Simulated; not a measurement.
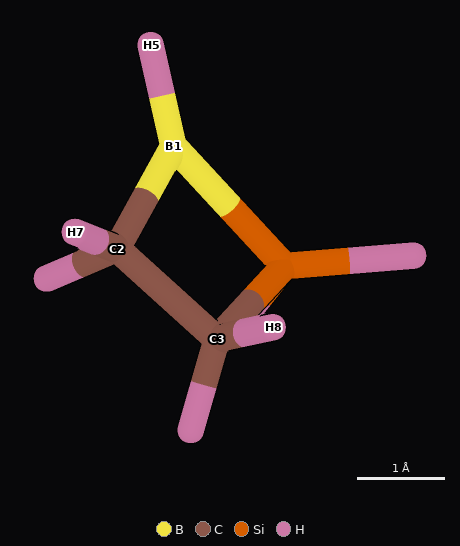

**Figure 1.** The starting structure (stick view, seen at a tilt; atoms are numbered from 1 in the order of the input). Bond lengths as drawn: B–C 1.57 Å, B–H 1.19 Å, B–Si 2.02 Å, C–C 1.56 Å, C–H 1.09 to 1.11 Å, C–Si 1.91 Å and H–Si 1.49 Å.

## Run report: C2H7BSi, molecular dynamics (part 1 of 2)

C2H7BSi, computed with RKS BLYP-d3bjatm/6-31G*.

The geometry comes from this level: PBE0-D4/def2-TZVP. Figures and captions count atoms from 1; the log counts them from 0 in places.

## What the program printed
```
Functional definition: BLYP
  name "BLYP"
  cite "Becke, Phys. Rev. A 38, 3098 (1988) doi:10.1103/PhysRevA.38.3098"
  cite "Lee, Yang & Parr, Phys. Rev. B 37, 785 (1988) doi:10.1103/PhysRevB.37.785"
  parameter beta = 0.0042
  parameter a = 0.04918
  parameter b = 0.132
  parameter c = 0.2533
  parameter d = 0.349
  exchange = b88_x(beta = beta)
  correlation = lyp_c(a = a, b = b, c = c, d = d)
989 factors; their error is unknown
mean field evaluation 1: about -10728.7365 eV, gradient 5.9e1 eV
mean field evaluation 2: about -10705.8408 eV, gradient 1.0e2 eV
mean field evaluation 4: about -10737.7875 eV, gradient 4.4e0 eV
mean field evaluation 8: about -10737.8480 eV, gradient 2.1e-1 eV
mean field evaluation 16: about -10737.7562 eV, gradient 3.8e-4 eV
mean field -10737.75616881 eV, -394.6052608912 hartree, gradient 4.9e-5 eV, S^2 0.000000; 0 other end points of the search recorded, 0 dependent functions left out
the calculation of the forces begins
reference -10737.75647724 eV, -394.6052722260 hartree; 19, 19 occupied and 59, 59 virtual orbitals, 989 factors
md step     0: t =     0.00 fs  T =  1500.0 K  F+E_penalty+E_count = -10738.25003577 eV  E_kin = 1.745010 eV  conserved = -10736.50502578 eV  (28 SCF iters)
these checks for a lower state are left out or cut short: starts, cluster_reference, orbital_swaps, neighbouring_geometries, increment
989 factors; their error is unknown
mean field -10737.56455740 eV, -394.5982193016 hartree, gradient 2.6e-5 eV, S^2 0.000000; 0 other end points of the search recorded, 0 dependent functions left out
the calculation of the forces begins
reference -10737.56486784 eV, -394.5982307104 hartree; 19, 19 occupied and 59, 59 virtual orbitals, 989 factors
md step     1: t =     1.00 fs  T =  1349.7 K  F+E_penalty+E_count = -10738.05584068 eV  E_kin = 1.570124 eV  conserved = -10736.48571686 eV  (28 SCF iters, 5 dispersion substeps)
[... from here on the SCF iterations and repeated set-up lines of each step are left out, up to the last step ...]
md step     2: t =     2.00 fs  T =  1041.7 K  F+E_penalty+E_count = -10737.67048034 eV  E_kin = 1.211853 eV  conserved = -10736.45862743 eV  (29 SCF iters, 5 dispersion substeps)
md step     3: t =     3.00 fs  T =   866.4 K  F+E_penalty+E_count = -10737.46971661 eV  E_kin = 1.007873 eV  conserved = -10736.46184387 eV  (30 SCF iters, 5 dispersion substeps)
md step     4: t =     4.00 fs  T =   828.9 K  F+E_penalty+E_count = -10737.43583574 eV  E_kin = 0.964250 eV  conserved = -10736.47158546 eV  (28 SCF iters, 5 dispersion substeps)
md step     5: t =     5.00 fs  T =   816.4 K  F+E_penalty+E_count = -10737.42001216 eV  E_kin = 0.949729 eV  conserved = -10736.47028304 eV  (27 SCF iters, 5 dispersion substeps)
md step     6: t =     6.00 fs  T =   804.2 K  F+E_penalty+E_count = -10737.40804010 eV  E_kin = 0.935583 eV  conserved = -10736.47245713 eV  (28 SCF iters, 5 dispersion substeps)
md step     7: t =     7.00 fs  T =   753.9 K  F+E_penalty+E_count = -10737.35928244 eV  E_kin = 0.877092 eV  conserved = -10736.48219055 eV  (28 SCF iters, 5 dispersion substeps)
md step     8: t =     8.00 fs  T =   589.9 K  F+E_penalty+E_count = -10737.16492462 eV  E_kin = 0.686265 eV  conserved = -10736.47865984 eV  (29 SCF iters, 5 dispersion substeps)
md step     9: t =     9.00 fs  T =   432.9 K  F+E_penalty+E_count = -10736.95081714 eV  E_kin = 0.503632 eV  conserved = -10736.44718518 eV  (29 SCF iters, 5 dispersion substeps)
md step    10: t =    10.00 fs  T =   567.3 K  F+E_penalty+E_count = -10737.12551175 eV  E_kin = 0.659954 eV  conserved = -10736.46555786 eV  (29 SCF iters, 5 dispersion substeps)
md step    11: t =    11.00 fs  T =   815.9 K  F+E_penalty+E_count = -10737.44919204 eV  E_kin = 0.949179 eV  conserved = -10736.50001308 eV  (28 SCF iters, 5 dispersion substeps)
md step    12: t =    12.00 fs  T =   807.5 K  F+E_penalty+E_count = -10737.42845545 eV  E_kin = 0.939433 eV  conserved = -10736.48902292 eV  (27 SCF iters, 5 dispersion substeps)
md step    13: t =    13.00 fs  T =   622.4 K  F+E_penalty+E_count = -10737.18497654 eV  E_kin = 0.724060 eV  conserved = -10736.46091703 eV  (29 SCF iters, 5 dispersion substeps)
md step    14: t =    14.00 fs  T =   543.3 K  F+E_penalty+E_count = -10737.09528360 eV  E_kin = 0.632062 eV  conserved = -10736.46322194 eV  (29 SCF iters, 5 dispersion substeps)
md step    15: t =    15.00 fs  T =   583.2 K  F+E_penalty+E_count = -10737.15278984 eV  E_kin = 0.678435 eV  conserved = -10736.47435471 eV  (29 SCF iters, 5 dispersion substeps)
md step    16: t =    16.00 fs  T =   620.5 K  F+E_penalty+E_count = -10737.19359884 eV  E_kin = 0.721814 eV  conserved = -10736.47178502 eV  (30 SCF iters, 5 dispersion substeps)
md step    17: t =    17.00 fs  T =   646.7 K  F+E_penalty+E_count = -10737.22243680 eV  E_kin = 0.752342 eV  conserved = -10736.47009509 eV  (30 SCF iters, 5 dispersion substeps)
md step    18: t =    18.00 fs  T =   666.9 K  F+E_penalty+E_count = -10737.25286453 eV  E_kin = 0.775788 eV  conserved = -10736.47707616 eV  (30 SCF iters, 5 dispersion substeps)
md step    19: t =    19.00 fs  T =   612.3 K  F+E_penalty+E_count = -10737.19579047 eV  E_kin = 0.712367 eV  conserved = -10736.48342349 eV  (51 SCF iters, 5 dispersion substeps)
md step    20: t =    20.00 fs  T =   479.1 K  F+E_penalty+E_count = -10737.02021244 eV  E_kin = 0.557409 eV  conserved = -10736.46280328 eV  (31 SCF iters, 5 dispersion substeps)
md step    21: t =    21.00 fs  T =   511.6 K  F+E_penalty+E_count = -10737.04745189 eV  E_kin = 0.595202 eV  conserved = -10736.45224989 eV  (31 SCF iters, 5 dispersion substeps)
md step    22: t =    22.00 fs  T =   769.4 K  F+E_penalty+E_count = -10737.38719955 eV  E_kin = 0.895086 eV  conserved = -10736.49211340 eV  (30 SCF iters, 5 dispersion substeps)
md step    23: t =    23.00 fs  T =   882.3 K  F+E_penalty+E_count = -10737.52300528 eV  E_kin = 1.026449 eV  conserved = -10736.49655615 eV  (29 SCF iters, 5 dispersion substeps)
md step    24: t =    24.00 fs  T =   769.5 K  F+E_penalty+E_count = -10737.36117517 eV  E_kin = 0.895199 eV  conserved = -10736.46597590 eV  (29 SCF iters, 5 dispersion substeps)
md step    25: t =    25.00 fs  T =   713.5 K  F+E_penalty+E_count = -10737.29329846 eV  E_kin = 0.830038 eV  conserved = -10736.46326067 eV  (30 SCF iters, 5 dispersion substeps)
md step    26: t =    26.00 fs  T =   773.0 K  F+E_penalty+E_count = -10737.37621995 eV  E_kin = 0.899248 eV  conserved = -10736.47697237 eV  (31 SCF iters, 5 dispersion substeps)
md step    27: t =    27.00 fs  T =   813.4 K  F+E_penalty+E_count = -10737.41970646 eV  E_kin = 0.946273 eV  conserved = -10736.47343330 eV  (30 SCF iters, 5 dispersion substeps)
md step    28: t =    28.00 fs  T =   833.0 K  F+E_penalty+E_count = -10737.43716492 eV  E_kin = 0.969032 eV  conserved = -10736.46813269 eV  (30 SCF iters, 5 dispersion substeps)
md step    29: t =    29.00 fs  T =   876.9 K  F+E_penalty+E_count = -10737.49207000 eV  E_kin = 1.020186 eV  conserved = -10736.47188368 eV  (29 SCF iters, 5 dispersion substeps)
md step    30: t =    30.00 fs  T =   900.2 K  F+E_penalty+E_count = -10737.52979926 eV  E_kin = 1.047216 eV  conserved = -10736.48258310 eV  (29 SCF iters, 5 dispersion substeps)
md step    31: t =    31.00 fs  T =   806.0 K  F+E_penalty+E_count = -10737.41949669 eV  E_kin = 0.937614 eV  conserved = -10736.48188292 eV  (28 SCF iters, 5 dispersion substeps)
md step    32: t =    32.00 fs  T =   662.6 K  F+E_penalty+E_count = -10737.22799793 eV  E_kin = 0.770790 eV  conserved = -10736.45720759 eV  (30 SCF iters, 5 dispersion substeps)
md step    33: t =    33.00 fs  T =   696.6 K  F+E_penalty+E_count = -10737.27983195 eV  E_kin = 0.810369 eV  conserved = -10736.46946310 eV  (29 SCF iters, 5 dispersion substeps)
md step    34: t =    34.00 fs  T =   795.8 K  F+E_penalty+E_count = -10737.42098729 eV  E_kin = 0.925810 eV  conserved = -10736.49517739 eV  (28 SCF iters, 5 dispersion substeps)
md step    35: t =    35.00 fs  T =   719.6 K  F+E_penalty+E_count = -10737.31346820 eV  E_kin = 0.837092 eV  conserved = -10736.47637645 eV  (28 SCF iters, 5 dispersion substeps)
md step    36: t =    36.00 fs  T =   625.6 K  F+E_penalty+E_count = -10737.18584492 eV  E_kin = 0.727800 eV  conserved = -10736.45804491 eV  (29 SCF iters, 5 dispersion substeps)
md step    37: t =    37.00 fs  T =   687.9 K  F+E_penalty+E_count = -10737.27303098 eV  E_kin = 0.800227 eV  conserved = -10736.47280399 eV  (30 SCF iters, 5 dispersion substeps)
md step    38: t =    38.00 fs  T =   787.1 K  F+E_penalty+E_count = -10737.39194584 eV  E_kin = 0.915646 eV  conserved = -10736.47629948 eV  (30 SCF iters, 5 dispersion substeps)
md step    39: t =    39.00 fs  T =   848.0 K  F+E_penalty+E_count = -10737.45599795 eV  E_kin = 0.986458 eV  conserved = -10736.46953959 eV  (31 SCF iters, 5 dispersion substeps)
md step    40: t =    40.00 fs  T =   918.0 K  F+E_penalty+E_count = -10737.53680055 eV  E_kin = 1.067946 eV  conserved = -10736.46885471 eV  (30 SCF iters, 5 dispersion substeps)
md step    41: t =    41.00 fs  T =   999.0 K  F+E_penalty+E_count = -10737.63922857 eV  E_kin = 1.162119 eV  conserved = -10736.47710969 eV  (30 SCF iters, 5 dispersion substeps)
md step    42: t =    42.00 fs  T =  1005.9 K  F+E_penalty+E_count = -10737.65367881 eV  E_kin = 1.170182 eV  conserved = -10736.48349646 eV  (30 SCF iters, 5 dispersion substeps)
md step    43: t =    43.00 fs  T =   918.6 K  F+E_penalty+E_count = -10737.53472367 eV  E_kin = 1.068626 eV  conserved = -10736.46609796 eV  (30 SCF iters, 5 dispersion substeps)
md step    44: t =    44.00 fs  T =   927.8 K  F+E_penalty+E_count = -10737.54001070 eV  E_kin = 1.079402 eV  conserved = -10736.46060916 eV  (29 SCF iters, 5 dispersion substeps)
md step    45: t =    45.00 fs  T =  1048.8 K  F+E_penalty+E_count = -10737.71596423 eV  E_kin = 1.220055 eV  conserved = -10736.49590901 eV  (30 SCF iters, 5 dispersion substeps)
md step    46: t =    46.00 fs  T =   968.1 K  F+E_penalty+E_count = -10737.61894209 eV  E_kin = 1.126246 eV  conserved = -10736.49269568 eV  (30 SCF iters, 5 dispersion substeps)
md step    47: t =    47.00 fs  T =   707.9 K  F+E_penalty+E_count = -10737.28382075 eV  E_kin = 0.823536 eV  conserved = -10736.46028510 eV  (30 SCF iters, 5 dispersion substeps)
md step    48: t =    48.00 fs  T =   562.4 K  F+E_penalty+E_count = -10737.12104401 eV  E_kin = 0.654244 eV  conserved = -10736.46680025 eV  (29 SCF iters, 5 dispersion substeps)
md step    49: t =    49.00 fs  T =   519.0 K  F+E_penalty+E_count = -10737.07878761 eV  E_kin = 0.603785 eV  conserved = -10736.47500219 eV  (30 SCF iters, 5 dispersion substeps)
these checks for a lower state are left out or cut short: starts, cluster_reference, orbital_swaps, neighbouring_geometries, increment
989 factors; their error is unknown
mean field -10736.52936266 eV, -394.5601765967 hartree, gradient 1.2e-5 eV, S^2 0.000000; 0 other end points of the search recorded, 0 dependent functions left out
the calculation of the forces begins
reference -10736.52967367 eV, -394.5601880263 hartree; 19, 19 occupied and 59, 59 virtual orbitals, 989 factors
989 factors; their error is unknown
mean field evaluation 416: about -10736.5294 eV, gradient 9.0e-4 eV
mean field -10736.52936266 eV, -394.5601765967 hartree, gradient 1.2e-5 eV, S^2 0.000000; 1 other end points of the search recorded, 0 dependent functions left out
the calculation of the forces begins
reference -10736.52967367 eV, -394.5601880263 hartree; 19, 19 occupied and 59, 59 virtual orbitals, 989 factors
md step    50: t =    50.00 fs  T =   473.7 K  F+E_penalty+E_count = -10737.01865827 eV  E_kin = 0.551041 eV  conserved = -10736.46761680 eV  (49 SCF iters, 5 dispersion substeps)
```

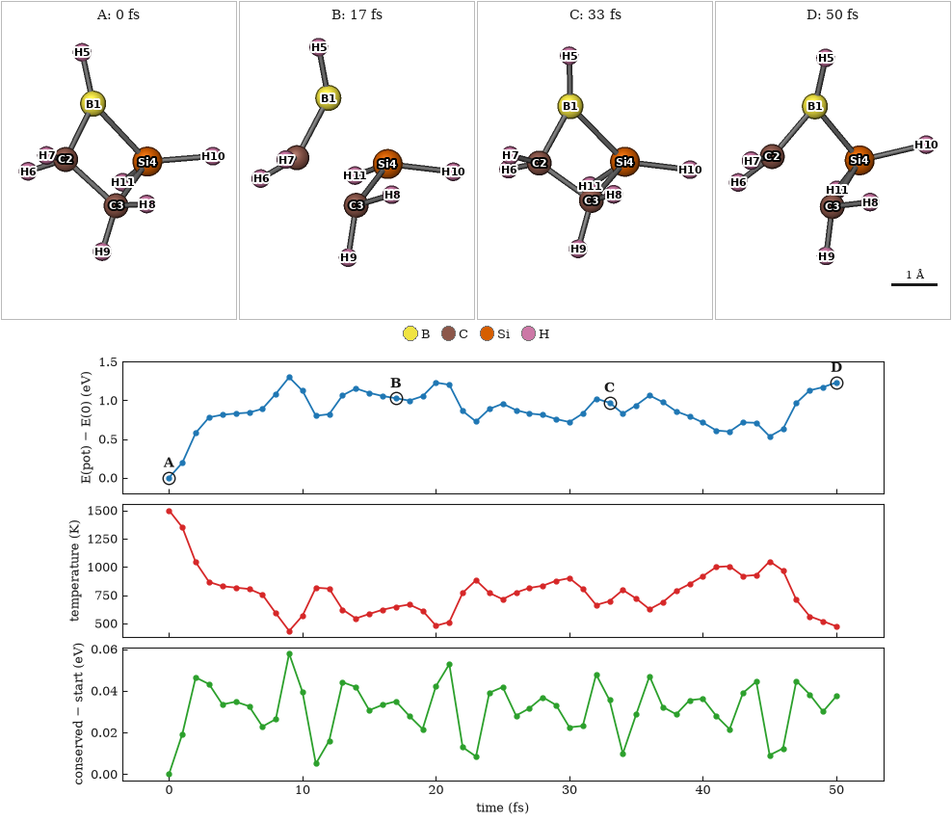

**Figure 2.** Frames of the molecular dynamics (ball-and-stick, seen at a tilt) above the curves, on which the letters mark them. The trajectory kept here has 51 frames over 50 fs. The temperature starts at 1500 K, ranges from 433 to 1500 K and averages 792 K over the second half. The potential energy ends 1.231 eV above its first value. The conserved quantity stays within 0.058 eV. After an unweighted best fit of the last frame on the first, the root-mean-square displacement is 0.30 Å, and H5 has moved furthest (0.65 Å).

```
Total energy: -10737.01896928 eV, -394.5781693082 hartree
Atom 0 at    -0.443265     0.677715    -1.010275 Å, force    -1.061801     1.112222     0.176420 eV/Å
Atom 1 at    -0.572658     0.902918     0.542787 Å, force     1.855320     0.065000     3.459603 eV/Å
Atom 2 at     0.845117    -0.108662     0.824747 Å, force     1.081751    -0.442687    -1.611895 eV/Å
Atom 3 at     0.092398    -1.127167    -0.792841 Å, force     2.523703    -0.675426    -0.611634 eV/Å
Atom 4 at    -0.312223     1.463680    -1.909902 Å, force     0.099120     0.170630     0.272596 eV/Å
Atom 5 at    -1.363284     0.418988     1.233085 Å, force     0.733447     0.204375    -1.412008 eV/Å
Atom 6 at    -0.333161     1.843603     1.136789 Å, force    -0.475827    -0.205958    -1.118534 eV/Å
Atom 7 at     1.988511     0.308216     0.560951 Å, force    -3.105879    -0.514730     0.746739 eV/Å
Atom 8 at     0.909194    -0.798322     1.741504 Å, force    -0.386942     1.202383    -0.899198 eV/Å
Atom 9 at     1.056964    -1.675656    -1.879895 Å, force    -0.417972    -0.058971     0.623550 eV/Å
Atom 10 at    -0.775996    -2.155955    -0.302343 Å, force    -0.844920    -0.856837     0.374361 eV/Å
Dipole moment:    -0.082508     0.032866     0.200563 e Å
```

## Trajectory as extended XYZ (Å, eV, eV/Å), 19 of the 51 frames kept, from step=0 to step=50
```
11
Properties=species:S:1:pos:R:3:forces:R:3 step=0 time_fs=0.0 energy=-10738.25004 temperature=1500.0
B    -0.5918    0.7438   -1.0062   -0.0972   0.0754  -0.2638
C    -0.3555    0.9086    0.5396   -0.1363   0.2434  -0.0103
C     0.6921   -0.2095    0.8067    0.2060  -0.1196   0.2047
Si    0.1583   -1.1196   -0.7811   -0.0245  -0.2778  -0.3872
H    -0.9938    1.5341   -1.8046   -0.0437   0.0961  -0.0967
H    -1.3264    0.6078    0.9748   -0.2803  -0.0556   0.1610
H    -0.1427    1.8971    0.9605    0.0691   0.3371   0.1561
H     1.7051    0.1838    0.6890    0.3062   0.1206  -0.0044
H     0.6320   -0.7019    1.7779   -0.0042  -0.1549   0.3275
H     1.1937   -1.7713   -1.6344    0.1296  -0.1156  -0.1158
H    -0.9056   -2.1296   -0.5017   -0.1247  -0.1490   0.0288
11
Properties=species:S:1:pos:R:3:forces:R:3 step=3 time_fs=3.0 energy=-10737.46972 temperature=866.4
B    -0.5964    0.8092   -1.0287   -0.0071  -1.0171   0.3116
C    -0.3765    0.9107    0.5614   -1.7491   0.5340  -0.1713
C     0.6992   -0.2510    0.7863    2.8092   4.1496  -2.1765
Si    0.1660   -1.1405   -0.7672    0.8696   0.7285  -1.9154
H    -1.0038    1.6094   -1.8430    0.1553  -0.1477   0.2845
H    -1.3854    0.6375    1.0867    1.1648   0.0497  -0.7822
H    -0.2903    1.9921    0.8697    0.7657  -0.7098   0.3546
H     1.8501    0.2954    0.6686   -2.7795  -1.5309   0.0930
H     0.6902   -0.6176    1.7316   -0.0132  -1.5611   3.2116
H     1.2067   -1.8642   -1.6525   -0.3435   0.2916   0.4648
H    -0.9039   -2.0832   -0.5621   -0.8722  -0.7867   0.3254
11
Properties=species:S:1:pos:R:3:forces:R:3 step=6 time_fs=6.0 energy=-10737.40804 temperature=804.2
B    -0.6011    0.8665   -1.0485    0.1111  -1.8816   0.9632
C    -0.4089    0.9166    0.5815   -1.0267   0.7191  -1.1813
C     0.7253   -0.2657    0.7564    1.5002   2.8113   3.7045
Si    0.1759   -1.1595   -0.7590   -0.0709   0.4632  -2.3988
H    -1.0016    1.6739   -1.8594    0.1991  -0.1302   0.3113
H    -1.3581    0.6685    1.1390    0.4391  -0.3188  -0.5181
H    -0.3736    2.0325    0.8099    1.1780  -0.9169   0.5679
H     1.7752    0.2851    0.6548   -1.6989  -1.2038  -0.1233
H     0.7451   -0.6417    1.8871   -0.1082   0.2752  -2.1561
H     1.1935   -1.9345   -1.6340   -0.3079   0.3407   0.5341
H    -0.9666   -2.0949   -0.5969   -0.2150  -0.1583   0.2968
11
Properties=species:S:1:pos:R:3:forces:R:3 step=8 time_fs=8.0 energy=-10737.16492 temperature=589.9
B    -0.6038    0.8967   -1.0579    0.1830  -2.3198   1.3659
C    -0.4350    0.9233    0.5905    0.7522   0.3008  -2.3282
C     0.7488   -0.2639    0.7487   -3.2541   0.3760   4.5270
Si    0.1826   -1.1713   -0.7575   -1.0780   0.3971  -2.0101
H    -0.9907    1.7104   -1.8554    0.1617   0.0046   0.1638
H    -1.3147    0.6760    1.1476   -1.0363  -0.7318   0.3452
H    -0.3750    2.0166    0.7960    1.1940  -0.2452   0.7302
H     1.6434    0.2218    0.6403    2.8429   1.2227  -0.6134
H     0.7775   -0.6539    1.9170   -0.1894   0.4723  -2.6937
H     1.1698   -1.9653   -1.5965   -0.0135   0.1390   0.2793
H    -1.0234   -2.1148   -0.6056    0.4376   0.3843   0.2340
```

The run behind this (11 atoms in its input) took 58 s on 2 threads of Arm Neoverse V2. Command: `dft run in.yaml --threads 2 --pin off --events-out ev --progress --plain --max-ram 4352MiB`. The host was shared with other jobs. The program was a development build.
